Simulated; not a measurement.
**Eu₃Pt₇B₂: single-point calculation (part 1 of 2)**

System: Eu₃Pt₇B₂ (disordered cell, 12 atoms in the cell).
Method: DFT, PBEsol, dispersion d3bjatm, plane waves, PAW, spin-polarised.

The structure derives from an entry of the Crystallography Open Database. Figures and captions count atoms from 1; the log counts them from 0 in places.

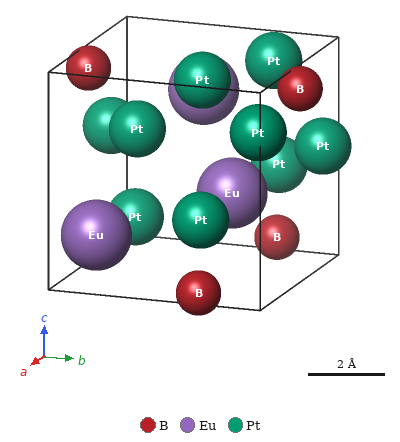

Figure 1. The structure (spheres-only view of the cell of the calculation, seen slightly off an axis). An atom can appear more than once, as a periodic image.

Input file
```yaml
crystal:
  lattice:
    - [5.9885352441, 0.0, 0.0]
    - [0.0, 5.9885352441, 0.0]
    - [0.0, 0.0, 5.9885352441]
  atoms:
    - { symbol: B, position: [-0.0248844215, 0.699414256, 0.0461252538] }
    - { symbol: B, position: [0.5750913348, 0.0312701227, 0.9132765227] }
    - { symbol: Eu, position: [0.5012017175, 0.6824079706, 0.3821386599], spin: 7.15 }
    - { symbol: Eu, position: [0.1280468078, 0.409986926, 0.7370072405], spin: 7.16 }
    - { symbol: Eu, position: [0.929620577, 0.1997857458, 0.2527814766], spin: 7.28 }
    - { symbol: Pt, position: [0.6628221699, 0.6022517898, 0.9342000963] }
    - { symbol: Pt, position: [0.4427336359, 0.2038038514, 0.2126751507] }
    - { symbol: Pt, position: [0.2870506682, 0.7998563167, -0.0529257659] }
    - { symbol: Pt, position: [-0.022338472, 0.7108131432, 0.3820790979] }
    - { symbol: Pt, position: [0.2872011983, 0.0321991163, 0.5759580384] }
    - { symbol: Pt, position: [0.890796452, 0.9506330515, 0.7846644944] }
    - { symbol: Pt, position: [0.6309316952, 0.2828858319, 0.6721882897] }
basis:
  ecutwfc: 420
kpoints:
  mp_grid: { grid: [2, 2, 2] }
hamiltonian:
  xc: pbesol
  dispersion: d3bjatm
scf:
  occupations: { method: gaussian, width: 0.05 }
  lower_state_search: "off"
  eigensolver: { kind: davidson }
output:
  forces: true
  eigenvalues: true
  stress: true
magnetization:
  spin_polarized: true
```

Hardware: 8 threads of Arm Neoverse V1, 24 GiB of memory available, shared host.

Command:
```bash
dft run input.yaml --threads 8 --pin off --max-ram 14336MiB --backend cpu --events-out ev --progress --plain --runs-dir out
```

What the program printed
```
Engine: dft, aarch64-unknown-linux-gnu
Pseudopotentials: kind: paw
Pseudopotential: B, paw, valence charge 3, recommended cutoff 420 eV (normal), B.paw
Pseudopotential: Eu, paw, valence charge 17, recommended cutoff 420 eV (normal), Eu.paw
Pseudopotential: Pt, paw, valence charge 18, recommended cutoff 420 eV (normal), Pt.paw
Functional definition: PBEsol
  exchange = pbesol_x
  correlation = pbesol_c
Crystal: 12 atoms, lattice volume = 214.764 Å³
Basis set: ecut = 420 eV, 4169 PW (Γ), exchange–correlation on 90×90×90 points (8 copies of the dense FFT grid, shifted against one another)
Bands: 123, of which v1, the nominal top of the filled ones, is band 92 counted from 1 (91 counted from 0)
Symmetry: 1 space group operations
Space group: P1 (ITA 1), of the structure as read, at distance tolerance 6.0e-5 Å
Magnetic group: BNS 1.1 (UNI 1), of the structure as read, at distance tolerance 6.0e-5 Å
k-points: 8
Non-local potential: B, projectors of the file, l = 0: 2, l = 1: 2, l = 2: 1
Non-local potential: Eu, projectors of the file, l = 0: 3, l = 1: 2, l = 2: 2, l = 3: 3
Non-local potential: Pt, projectors of the file, l = 0: 3, l = 1: 2, l = 2: 2, l = 3: 1
PAW form: soft (Blöchl's): semilocal exchange-correlation on the pseudo side does not see the compensation charge
PAW frozen core: B, regenerated for the run's functional, and the local potential with it (the file was generated under x = pbe(κ = 0.804, μ = 0.2195149727645171), c = pbe(β = 0.06672455060314922))
PAW frozen core: Eu, regenerated for the run's functional, and the local potential with it (the file was generated under x = pbe(κ = 0.804, μ = 0.2195149727645171), c = pbe(β = 0.06672455060314922))
PAW frozen core: Pt, regenerated for the run's functional, and the local potential with it (the file was generated under x = pbe(κ = 0.804, μ = 0.2195149727645171), c = pbe(β = 0.06672455060314922))
PAW one-centre angular grid: B, 110 points (default); XC on 64 Gauss nodes
PAW one-centre angular grid: Eu, 590 points (default); XC on 64 Gauss nodes
PAW one-centre angular grid: Pt, 590 points (default); XC on 64 Gauss nodes
Initial density: superposition of atomic densities (chi_scale 0.1, normalization cell)
Starting moments: Σ|m| = 21.59 μB on 3 of 12 sites
Initial wavefunctions: pseudopotential atomic-orbital guess
Functional: x = pbesol(κ = 0.804, μ = 0.12345679012345678), c = pbesol(β = 0.046)
iter 1 solved again at ethr=3.97e-2 eV; its pass at ethr=1.00e-1 eV (dr2=7.27e1 eV) is discarded
SCF iter   1: F=—  HF=-112998.754450 eV  |F-HF|=—  |Δ(HF+E_count)|=         —  Δρ=2.43e-1 (↑2.43e-1 ↓1.78e-1)  dr2=7.29e1  dr2_m=7.93e1  M=22.297 μB ∫|m|=22.931 μB  β_m=1.00  ethr=3.97e-2  ⟨swp⟩=2.0  Hψ=9045  notcnv=0
preconditioner: auto → Kerker (q_TF=auto, 2.656 Å⁻¹)  [metal: Δε(μ)=0.036 eV  Ē_g=8.150 eV  σ=0.050 eV  W_gap=0.38  n_scr=80 (ndim 8)  ℏωp=27.9 eV  f_vac=0.000  D(μ)=9.86/eV (n_scr^D=80)]
spin=Collinear: Kerker preconditioning applied to the charge; magnetization (m = ρ↑ − ρ↓) channel mixes plain (no charge-response kernel on spin).
SCF iter   2: F=—  HF=-112975.552813 eV  |F-HF|=—  |Δ(HF+E_count)|=    2.32e1  Δρ=7.32e-2 (↑7.32e-2 ↓3.18e-2)  dr2=1.98e1  dr2_m=1.63e0  M=18.755 μB ∫|m|=19.643 μB  β_m=0.30  ethr=3.97e-2  ⟨swp⟩=3.0  Hψ=4228  notcnv=0
SCF iter   3: F=—  HF=-112987.362246 eV  |F-HF|=—  |Δ(HF+E_count)|=    1.18e1  Δρ=7.32e-2 (↑7.32e-2 ↓2.10e-2)  dr2=1.37e1  dr2_m=3.06e0  M=20.716 μB ∫|m|=21.507 μB  β_m=0.30  ethr=1.08e-2  ⟨swp⟩=3.7  Hψ=4492  notcnv=0  defer=2
SCF iter   4: F=—  HF=-112992.577778 eV  |F-HF|=—  |Δ(HF+E_count)|=    5.22e0  Δρ=5.19e-2 (↑5.19e-2 ↓1.15e-2)  dr2=5.01e0  dr2_m=1.67e0  M=20.692 μB ∫|m|=21.491 μB  β_m=1.00  ethr=7.48e-3  ⟨swp⟩=3.1  Hψ=4071  notcnv=0  defer=1
SCF iter   5: F=—  HF=-112994.218842 eV  |F-HF|=—  |Δ(HF+E_count)|=    1.64e0  Δρ=7.55e-2 (↑7.55e-2 ↓7.13e-3)  dr2=1.55e1  dr2_m=2.80e0  M=19.520 μB ∫|m|=20.151 μB  β_m=0.30  ethr=2.74e-3  ⟨swp⟩=4.1  Hψ=4224  notcnv=0  defer=4
SCF iter   6: F=—  HF=-112999.172023 eV  |F-HF|=—  |Δ(HF+E_count)|=    4.95e0  Δρ=3.37e-1 (↑3.37e-1 ↓1.62e-2)  dr2=2.93e2  dr2_m=5.57e1  M=15.902 μB ∫|m|=16.253 μB  β_m=0.30  ethr=2.74e-3  ⟨swp⟩=4.9  Hψ=4835  notcnv=0  defer=2
SCF iter   7: F=—  HF=-112996.417762 eV  |F-HF|=—  |Δ(HF+E_count)|=    2.75e0  Δρ=8.33e-2 (↑8.33e-2 ↓4.64e-2)  dr2=3.86e1  dr2_m=1.31e0  M=18.331 μB ∫|m|=18.817 μB  β_m=0.30  ethr=2.74e-3  ⟨swp⟩=4.0  Hψ=4321  notcnv=0
SCF iter   8: F=—  HF=-112996.312672 eV  |F-HF|=—  |Δ(HF+E_count)|=   1.05e-1  Δρ=8.53e-2 (↑8.53e-2 ↓4.41e-2)  dr2=4.87e0  dr2_m=8.05e0  M=20.445 μB ∫|m|=21.201 μB  β_m=1.00  ethr=2.74e-3  ⟨swp⟩=3.6  Hψ=4373  notcnv=0
SCF iter   9: F=—  HF=-112995.365930 eV  |F-HF|=—  |Δ(HF+E_count)|=   9.47e-1  Δρ=4.21e-2 (↑4.21e-2 ↓3.62e-3)  dr2=4.51e0  dr2_m=8.81e-1  M=20.006 μB ∫|m|=20.844 μB  β_m=0.30  ethr=2.66e-3  ⟨swp⟩=2.5  Hψ=4040  notcnv=0
SCF iter  10: F=—  HF=-112996.279020 eV  |F-HF|=—  |Δ(HF+E_count)|=   9.13e-1  Δρ=3.73e-2 (↑3.73e-2 ↓4.72e-3)  dr2=3.36e0  dr2_m=6.84e-1  M=20.415 μB ∫|m|=21.308 μB  β_m=1.00  ethr=2.47e-3  ⟨swp⟩=2.1  Hψ=3938  notcnv=0
SCF iter  11: F=—  HF=-112996.386956 eV  |F-HF|=—  |Δ(HF+E_count)|=   1.08e-1  Δρ=2.25e-2 (↑2.25e-2 ↓4.05e-3)  dr2=1.52e0  dr2_m=2.12e-1  M=20.129 μB ∫|m|=21.123 μB  β_m=1.00  ethr=1.84e-3  ⟨swp⟩=2.5  Hψ=3986  notcnv=0
SCF iter  12: F=—  HF=-112996.435221 eV  |F-HF|=—  |Δ(HF+E_count)|=   4.83e-2  Δρ=1.96e-2 (↑1.96e-2 ↓2.51e-3)  dr2=1.02e0  dr2_m=1.92e-1  M=19.761 μB ∫|m|=20.643 μB  β_m=0.30  ethr=8.32e-4  ⟨swp⟩=2.7  Hψ=4042  notcnv=0
iter 13 solved again at ethr=3.44e-5 eV; its pass at ethr=5.59e-4 eV (dr2=6.29e-2 eV) is discarded
SCF iter  13: F=—  HF=-112996.446032 eV  |F-HF|=—  |Δ(HF+E_count)|=   1.08e-2  Δρ=6.75e-3 (↑6.75e-3 ↓2.57e-3)  dr2=6.25e-2  dr2_m=3.70e-2  M=19.854 μB ∫|m|=20.751 μB  β_m=0.30  ethr=3.44e-5  ⟨swp⟩=4.8  Hψ=7942  notcnv=0  defer=10
SCF iter  14: F=—  HF=-112996.458177 eV  |F-HF|=—  |Δ(HF+E_count)|=   1.21e-2  Δρ=9.56e-3 (↑9.56e-3 ↓1.79e-3)  dr2=1.84e-1  dr2_m=5.26e-2  M=19.670 μB ∫|m|=20.550 μB  β_m=0.30  ethr=3.42e-5  ⟨swp⟩=3.9  Hψ=4116  notcnv=0  defer=4
Mixer restart at iter 14: flushing history
spin-set hold released at iteration 14 (site moments contracting): the magnetisation degrees of freedom join the quasi-Newton model from the next iteration; the mixer history was flushed
SCF iter  15: F=—  HF=-112996.527448 eV  |F-HF|=—  |Δ(HF+E_count)|=   6.93e-2  Δρ=2.92e-2 (↑2.92e-2 ↓1.46e-3)  dr2=2.26e0  dr2_m=4.02e-1  M=19.902 μB ∫|m|=20.752 μB  β_m=0.12  ethr=3.42e-5  ⟨swp⟩=3.9  Hψ=4551  notcnv=0  recentre
SCF iter  16: F=—  HF=-112996.460393 eV  |F-HF|=—  |Δ(HF+E_count)|=   6.71e-2  Δρ=7.87e-3 (↑7.87e-3 ↓1.45e-3)  dr2=1.16e-1  dr2_m=3.90e-2  M=19.799 μB ∫|m|=20.682 μB  β_m=0.14  ethr=3.42e-5  ⟨swp⟩=3.6  Hψ=4458  notcnv=0
SCF iter  17: F=—  HF=-112996.461094 eV  |F-HF|=—  |Δ(HF+E_count)|=   7.00e-4  Δρ=2.90e-3 (↑2.90e-3 ↓1.18e-3)  dr2=1.03e-2  dr2_m=7.28e-3  M=19.802 μB ∫|m|=20.687 μB  β_m=0.10  ethr=3.42e-5  ⟨swp⟩=2.0  Hψ=3664  notcnv=0
SCF iter  18: F=—  HF=-112996.464473 eV  |F-HF|=—  |Δ(HF+E_count)|=   3.38e-3  Δρ=2.89e-3 (↑2.89e-3 ↓9.03e-4)  dr2=2.10e-2  dr2_m=5.08e-3  M=19.781 μB ∫|m|=20.664 μB  β_m=0.09  ethr=5.65e-6  ⟨swp⟩=2.0  Hψ=3578  notcnv=0
SCF iter  19: F=—  HF=-112996.468224 eV  |F-HF|=—  |Δ(HF+E_count)|=   3.75e-3  Δρ=3.31e-3 (↑3.31e-3 ↓5.41e-4)  dr2=2.70e-2  dr2_m=5.20e-3  M=19.742 μB ∫|m|=20.625 μB  β_m=0.13  ethr=5.65e-6  ⟨swp⟩=2.5  Hψ=3659  notcnv=0
SCF iter  20: F=—  HF=-112996.468360 eV  |F-HF|=—  |Δ(HF+E_count)|=   1.37e-4  Δρ=1.02e-3 (↑1.02e-3 ↓1.73e-4)  dr2=2.36e-3  dr2_m=5.76e-4  M=19.795 μB ∫|m|=20.678 μB  β_m=0.23  ethr=5.65e-6  ⟨swp⟩=3.0  Hψ=3669  notcnv=0
SCF iter  21: F=—  HF=-112996.468394 eV  |F-HF|=—  |Δ(HF+E_count)|=   3.38e-5  Δρ=5.90e-4 (↑5.90e-4 ↓1.09e-4)  dr2=7.31e-4  dr2_m=1.92e-4  M=19.813 μB ∫|m|=20.697 μB  β_m=0.55  ethr=1.29e-6  ⟨swp⟩=2.0  Hψ=3443  notcnv=0
SCF iter  22: F=—  HF=-112996.468373 eV  |F-HF|=—  |Δ(HF+E_count)|=   2.09e-5  Δρ=4.09e-4 (↑4.09e-4 ↓5.34e-5)  dr2=4.02e-4  dr2_m=8.44e-5  M=19.807 μB ∫|m|=20.693 μB  β_m=0.70  ethr=4.00e-7  ⟨swp⟩=2.5  Hψ=3555  notcnv=0
SCF iter  23: F=—  HF=-112996.468374 eV  |F-HF|=—  |Δ(HF+E_count)|=   1.05e-6  Δρ=3.77e-4 (↑3.77e-4 ↓3.10e-5)  dr2=3.83e-4  dr2_m=6.76e-5  M=19.807 μB ∫|m|=20.693 μB  β_m=0.66  ethr=2.20e-7  ⟨swp⟩=2.0  Hψ=3443  notcnv=0
SCF iter  24: F=—  HF=-112996.468364 eV  |F-HF|=—  |Δ(HF+E_count)|=   1.03e-5  Δρ=6.95e-5 (↑6.95e-5 ↓1.02e-5)  dr2=1.66e-5  dr2_m=2.13e-6  M=19.803 μB ∫|m|=20.690 μB  β_m=0.58  ethr=2.09e-7  ⟨swp⟩=2.0  Hψ=3443  notcnv=0
SCF iter  25: F=—  HF=-112996.468363 eV  |F-HF|=—  |Δ(HF+E_count)|=   1.25e-6  Δρ=8.83e-5 (↑8.83e-5 ↓8.74e-6)  dr2=1.72e-5  dr2_m=4.11e-6  M=19.802 μB ∫|m|=20.688 μB  β_m=0.58  ethr=9.08e-9  ⟨swp⟩=3.5  Hψ=3658  notcnv=0
SCF iter  26: F=—  HF=-112996.468363 eV  |F-HF|=—  |Δ(HF+E_count)|=   2.96e-7  Δρ=1.59e-5 (↑1.59e-5 ↓3.52e-6)  dr2=7.62e-7  dr2_m=1.21e-7  M=19.803 μB ∫|m|=20.689 μB  β_m=0.64  ethr=9.08e-9  ⟨swp⟩=2.0  Hψ=3443  notcnv=0
SCF iter  27: F=—  HF=-112996.468363 eV  |F-HF|=—  |Δ(HF+E_count)|=   8.93e-9  Δρ=2.46e-5 (↑2.46e-5 ↓2.33e-6)  dr2=1.43e-6  dr2_m=3.13e-7  M=19.803 μB ∫|m|=20.690 μB  β_m=0.64  ethr=4.16e-10  ⟨swp⟩=3.3  Hψ=3692  notcnv=0
SCF iter  28: F=—  HF=-112996.468363 eV  |F-HF|=—  |Δ(HF+E_count)|=  4.80e-10  Δρ=2.66e-5 (↑2.66e-5 ↓1.30e-6)  dr2=1.71e-6  dr2_m=3.53e-7  M=19.803 μB ∫|m|=20.689 μB  β_m=0.41  ethr=4.16e-10  ⟨swp⟩=2.0  Hψ=3443  notcnv=0
SCF iter  29: F=—  HF=-112996.468362 eV  |F-HF|=—  |Δ(HF+E_count)|=   3.99e-8  Δρ=7.40e-6 (↑7.40e-6 ↓1.01e-6)  dr2=1.39e-7  dr2_m=2.90e-8  M=19.803 μB ∫|m|=20.689 μB  β_m=0.31  ethr=4.16e-10  ⟨swp⟩=2.0  Hψ=3443  notcnv=0
SCF iter  30: F=-112996.468362 eV  HF=-112996.468362 eV  |F-HF|=5.30e-8  |Δ(HF+E_count)|=   2.71e-9  Δρ=4.05e-6 (↑4.05e-6 ↓7.78e-7)  dr2=5.17e-8  dr2_m=7.38e-9  M=19.803 μB ∫|m|=20.689 μB  ethr=7.57e-11  ⟨swp⟩=2.5  Hψ=3474  notcnv=0
SCF 1 converged in 30 iterations: F = -112996.468362 eV  dr2 = 5.17e-8
  Residual-converged pass: ⟨swp⟩=2.9  Hψ=3546  notcnv=0  max |occ|·‖R‖ = 6.0e-6 eV (tolerance 6.7e-6 eV)  dr2=5.30e-8  dr2_m=7.50e-9  dr2_onsite=2.56e-8  max |Δocc| = 3.4e-11
  greatest PAW one-centre occupation: 1.000 electrons in one spin orbital (limit 2), on the Eu atom at site 3 (counted from 0), in its partial waves of l = 0
```

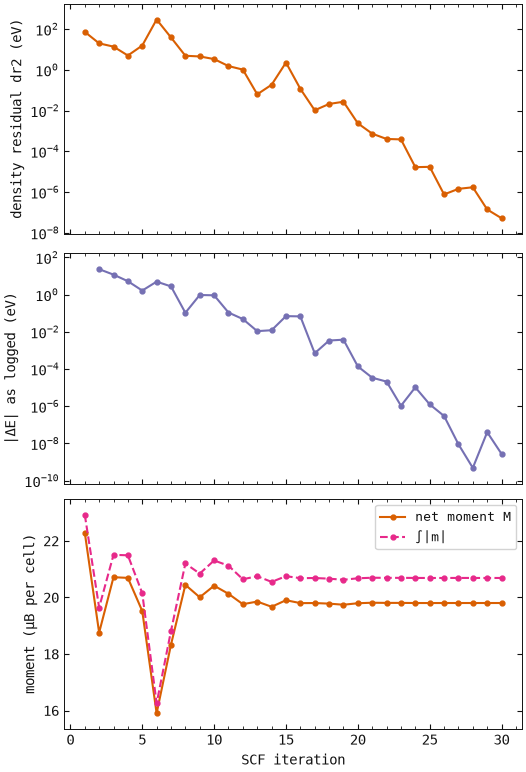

Figure 2. Convergence of the self-consistent field: density residual dr2, size of the energy change and magnetic moment against the SCF iteration. The residual falls unevenly and jumps up by a factor of two or more 5 times on the way down. The net moment goes from 22.3 to 19.8 μB per cell, with excursions between 15.9 and 22.3 on the way.

```
SCF converged after 30 iterations
Magnetization: 19.8031 μB (101.4016 up, 81.5984 down)
Absolute magnetization: 20.6904 μB (∫|ρ↑−ρ↓|, with the PAW one-centre terms)
Spin contamination: 0.4552 ħ² per cell (⟨S²⟩ above its minimum at these occupations)
Per-site moments (μB) at R_I (Å): [(-0.008510623684171074, 0.8303983514647183), (-0.004777791476380007, 0.8653465127740944), (6.451554637471503, 1.1204142369272332), (6.456180787384218, 1.088015042744695), (6.566410748472621, 1.2068569963174323), (-0.04954298734987166, 0.8539242650250789), (-0.04117697220612503, 0.9140869355648265), (-0.04262785711414162, 0.8456960850026842), (-0.04308633402857021, 0.8303983514647183), (-0.07411849417040578, 1.0642624399919345), (-0.030008458984015805, 0.8653465127740944), (-0.05481305933583939, 0.8718066389574768)]
Free energy (F): -112996.468362 eV
Harris-Foulkes:  -112996.468362 eV  (|F-HF|=5.30e-8)
Internal energy: -112996.449794 eV  (E = F + TS)
E sigma→0 (E₀):  -112996.459078 eV
Entropy (-TS):   -0.018568 eV (-1.547 meV/atom)
Fermi energy:    17.172890 eV
```

Run time: the run behind this (12 atoms in its input) took 16 s of wall time on 8 threads of Arm Neoverse V1. The machine was shared, so the time is rough. The program was a development build.
